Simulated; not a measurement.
# FeCu₂GeSe₄: which moments are parallel?

FeCu₂GeSe₄, tetragonal, space group I4̄2m (No. 121). Collinear spins, r²SCAN+U. Arrows show the moments; their direction in space is only a way to draw them. Other atoms are drawn small. Thin lines mark a cell that repeats in the calculation.

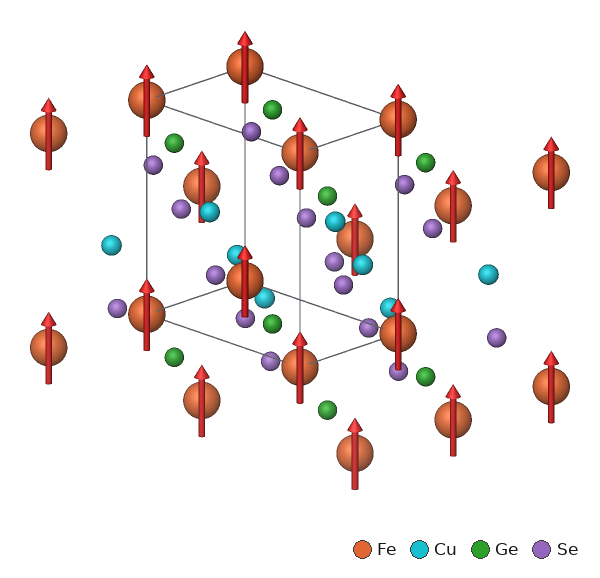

The Fe atoms carry 3.41 μB each, as the program attributes them to the atoms. The cell that ran holds one such atom, so the moments of all Fe atoms are parallel by construction. One run doesn't tell whether another order has a lower energy.

Measured cost: 4.7 min on 4 threads of Arm Neoverse V1, shared host (SCF, r2SCAN+U, spin-polarised, FeCu2GeSe4, 8 atoms, k-mesh 6×6×6, cutoff 500 eV).
